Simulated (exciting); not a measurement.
# The Rb L₃ absorption edge of RbBr: the core exciton

RbBr (space group Pm3̄m, No. 221); a = 4.126 Å. The absorbing Rb atom has eight Br at 3.57 Å and six Rb at 4.13 Å as nearest neighbours. The Rb L₃ edge comes from the Bethe–Salpeter equation on LDA bands in exciting, an all-electron program, with 31 empty bands on 3 × 3 × 3 k-points and a Lorentzian half width of 0.64 eV. The curves differ in how much of the interaction between the excited electron and the core hole they keep.

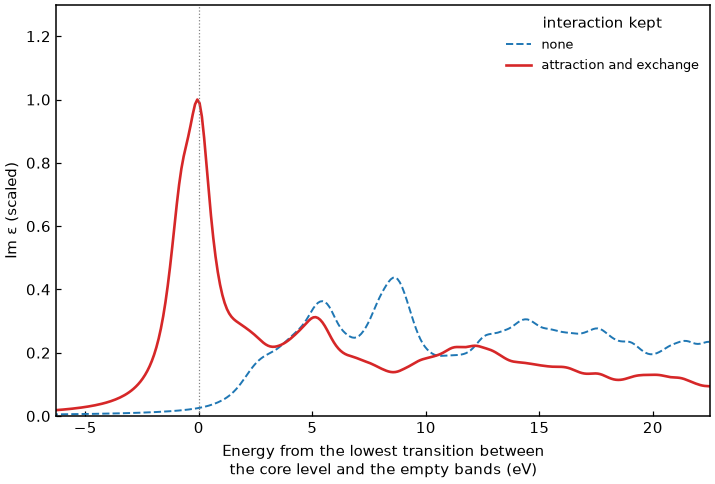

In the range drawn the curve without any interaction is highest at 8.6 eV, the one with the full interaction at −0.1 eV. Of the absorption drawn, the part below 3 eV rises from 6 to 44 %: the attraction between the electron and the hole moves weight down. The first bright line lies 1.2 eV below the plot's zero: there the electron is bound to the core hole, though the broadening merges the line with its neighbours. On 27 k-points such energies aren't converged. Leaving out the exchange part of the interaction changes the curve by at most 1 % of its height. Small wiggles at higher energy come partly from the coarse mesh. Absolute edge energies aren't given, since Kohn–Sham levels miss them by far. This is not the usual form of RbBr, which has the space group Fm3̄m.

Values given without a source come from calculations.

Measured cost of this study's runs, whether or not they are used above (exciting, LDA, LAPW, RbBr, 2 atoms), on shared hosts:

| run | k-mesh | empty bands | hardware | runs | wall time |
| --- | --- | --- | --- | --- | --- |
| SCF | 4×4×4 | – | 4 MPI ranks of Intel Xeon at 2.70GHz | 2 | 26 to 30 s each |
| core-level BSE | 3×3×3 | 31 | 4 MPI ranks of Intel Xeon at 2.70GHz | 1 | 9.6 min |
| independent-particle core spectrum, from stored matrix elements | 3×3×3 | 31 | 4 threads of Intel Xeon at 2.70GHz | 1 | 3 s |
| core-level BSE without exchange, from stored matrix elements | 3×3×3 | 31 | 4 threads of Intel Xeon at 2.70GHz | 1 | 64 s |

Each time is that of one step. Some steps read the files of earlier runs, which need not all be listed here.
